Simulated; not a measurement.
## LiH: single-point calculation

- system: LiH (Fm-3m, 2 atoms in the cell)
- method: DFT, r2SCAN, plane waves, PAW, no spin polarisation

The structure derives from an entry of the Crystallography Open Database.

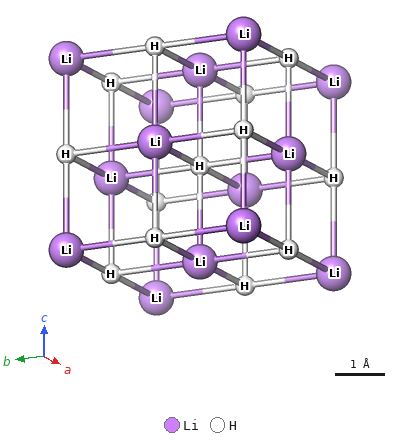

**Figure 1.** The structure (ball-and-stick view of the cell 4 times as large as that of the calculation, set on its symmetry axes, seen at an oblique angle). An atom can appear more than once, as a periodic image. Near neighbours in the periodic cell (some may lie outside the picture): Li has 6 H at 2.03 Å; H has 6 Li at 2.03 Å.

The input:
```yaml
crystal:
  lattice:
    - [0.0, 2.0324982387, 2.0324982387]
    - [2.0324982387, 0.0, 2.0324982387]
    - [2.0324982387, 2.0324982387, 0.0]
  atoms:
    - { symbol: Li, position: [0.0, 0.0, 0.0] }
    - { symbol: H, position: [0.5, 0.5, 0.5] }
basis:
  ecutwfc: 500
  ecutrho_ratio: 8
kpoints:
  mp_grid: { grid: [14, 14, 14] }
hamiltonian:
  xc: r2scan
scf:
  occupations: { method: gaussian, width: 0.05 }
  lower_state_search: standard
output:
  forces: true
  stress: true
```

Hardware: 4 threads of Intel Xeon (Sapphire Rapids), 16 GiB of memory available, shared host.

Command:
```bash
dft run input.yaml --threads 4 --pin off --max-ram 9216MiB --backend cpu --events-out ev --progress --plain --runs-dir out
```

Output:
```
Engine: dft, x86_64-unknown-linux-gnu
Pseudopotentials: kind: paw
Pseudopotential: Li, paw, valence charge 3, recommended cutoff 500 eV (meta_gga), Li.paw
Pseudopotential: H, paw, valence charge 1, recommended cutoff 500 eV (meta_gga), H.paw
Functional definition: r2SCAN
  parameter k0 = 0.174
  parameter k1 = 0.065
  parameter a1 = 4.9479
  exchange = r2scan_x(k0 = k0, k1 = k1, a1 = a1)
  correlation = r2scan_c
Crystal: 2 atoms, lattice volume = 16.793 Å³
Basis set: ecut = 500 eV, 411 PW (Γ), exchange–correlation on 120×120×120 points (64 copies of the dense FFT grid, shifted against one another)
Bands: 6, of which v1, the nominal top of the filled ones, is band 2 counted from 1 (1 counted from 0)
Symmetry: 48 space group operations
Space group: Fm-3m (ITA 225), of the structure as read, at distance tolerance 2.6e-5 Å
k-points: 104 of 2744
Non-local potential: Li, projectors of the file, l = 0: 3, l = 1: 2, l = 2: 1
Non-local potential: H, projectors of the file, l = 0: 2, l = 1: 1
PAW form: soft (Blöchl's): semilocal exchange-correlation on the pseudo side does not see the compensation charge
PAW one-centre angular grid: Li, 302 points (default); XC on 327 of its mesh's 2665 points in the sphere
PAW one-centre angular grid: H, 302 points (default); XC on 160 Gauss nodes
Initial density: superposition of atomic densities (neutral atoms: chi_scale 0, normalization atom), corrected by the library's trained network
Initial wavefunctions: pseudopotential atomic-orbital guess
Functional: x = r2scan, c = r2scan; τ floored in thin density (d = 2e-4 eV/Å³)
SCF iter   1: F=-222.006539 eV  HF=-221.974766 eV  |F-HF|=3.18e-2  |Δ(HF+E_count)|=         —  Δρ=3.49e-3  dr2=1.53e-3  dr2_τ=1.83e-3  ethr=1.77e-3  ⟨swp⟩=5.4  Hψ=5139  notcnv=0
preconditioner: auto → none  [insulator: Δε(μ)=3.382 eV  Ē_g=14.827 eV  σ=0.050 eV  W_gap=1.00  n_scr=0 (ndim 8)  ℏωp=12.8 eV  f_vac=0.000  D(μ)=0.00/eV (n_scr^D=0)  ε∞_Penn≈1.7]
SCF iter   2: F=-222.012559 eV  HF=-222.012155 eV  |F-HF|=4.04e-4  |Δ(HF+E_count)|=   3.74e-2  Δρ=2.79e-3  dr2=1.32e-3  dr2_τ=9.65e-6  ethr=3.83e-5  ⟨swp⟩=2.0  Hψ=2080  notcnv=0
SCF iter   3: F=-222.012664 eV  HF=-222.012688 eV  |F-HF|=2.35e-5  |Δ(HF+E_count)|=   5.33e-4  Δρ=1.35e-3  dr2=2.64e-4  dr2_τ=5.19e-6  ethr=3.31e-5  ⟨swp⟩=2.0  Hψ=1145  notcnv=0
SCF iter   4: F=-222.012685 eV  HF=-222.012687 eV  |F-HF|=1.67e-6  |Δ(HF+E_count)|=   5.59e-7  Δρ=3.87e-4  dr2=1.96e-5  dr2_τ=4.90e-7  ethr=6.61e-6  ⟨swp⟩=1.4  Hψ=661  notcnv=0
SCF iter   5: F=-222.012687 eV  HF=-222.012687 eV  |F-HF|=5.42e-8  |Δ(HF+E_count)|=  1.59e-10  Δρ=3.90e-5  dr2=2.71e-7  dr2_τ=1.91e-9  ethr=4.89e-7  ⟨swp⟩=2.0  Hψ=725  notcnv=0
SCF iter   6: F=-222.012687 eV  HF=-222.012687 eV  |F-HF|=6.52e-9  |Δ(HF+E_count)|=   7.33e-8  Δρ=1.32e-5  dr2=3.10e-8  dr2_τ=2.15e-10  ethr=2.50e-9  ⟨swp⟩=3.0  Hψ=1346  notcnv=0
SCF 1 converged in 6 iterations: F = -222.012687 eV  dr2 = 3.10e-8
  greatest PAW one-centre occupation: 0.999 electrons in one spin orbital (limit 2), on the Li atom at site 0 (counted from 0), in its partial waves of l = 0
```

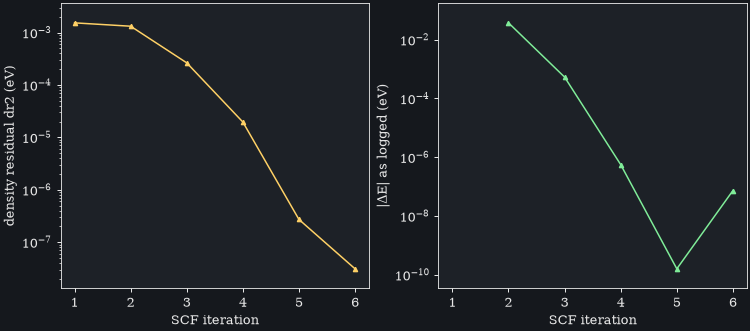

**Figure 2.** Convergence of the self-consistent field: density residual dr2 and size of the energy change against the SCF iteration. The residual falls at every step.

```
SCF converged after 6 iterations
Free energy (F): -222.012687 eV
Harris-Foulkes:  -222.012687 eV  (|F-HF|=6.52e-9)
Internal energy: -222.012687 eV  (E = F + TS)
E sigma→0 (E₀):  -222.012687 eV
Fermi energy:    2.055545 eV
--- Per-component energies (eV) ---
  E_band       = -94.726633
  E_kinetic    = 35.936648
  E_local      = -126.452791  (includes V_loc(G=0)·N_el)
  E_nonlocal   = -31.812599
  E_hartree    = 35.433439
  E_xc         = -19.975527
  E_vxc        = -28.019469  (∫ρ·V_xc dr)
  E_paw        = -22.355240  (= ΣΔE_a)
  E_vpaw       = -16.637618  (= ΣTr[D̂ρ^β])
  E_aug_tail   = -0.000007  (compensation charges beyond the density's cutoff)
  E_vtau       = 1.392318  (kinetic-family band-sum trace: ∫τ·v_τ [+ j·A + Jᵃ·Aᵃ] dr)
  E_ewald      = -92.786610
  E_smearing   = -0.000000  (= −TS)
  E_closure    = 0.000000  (closes the sum)
  Σ components = -222.012687   (vs F -222.012687, Δ=0.00e0)
--- Forces (eV/Å), atoms counted from 1 ---
  atom   1  Li    -0.00000000     0.00000000     0.00000000
  atom   2  H      0.00000000    -0.00000000     0.00000000
  max |Σ_I F_I| component: 8.22e-31 eV/Å
--- Stress (GPa, compression-positive) ---
       -1.488341       0.000000       0.000000
        0.000000      -1.488341       0.000000
        0.000000      -0.000000      -1.488341
  P = ⅓ Tr σ = -1.4883 GPa (-14.883 kbar)
```

Summary:

```tsv
quantity	value
outcome	converged
space group (tolerance 0.01 Å)	Fm-3m (225)
electrons treated	4
free energy	−222.0127 eV
Fermi energy	2.056 eV
pressure	−1.49 GPa
largest force (length of the vector)	under 0.001 eV/Å
wall time	0.58 s (CPU time 1.7 s)
peak memory	0.35 GiB
```

Settings chosen away from the usual ones: scf.lower_state_search = "standard", basis.ecutrho_ratio = 8.
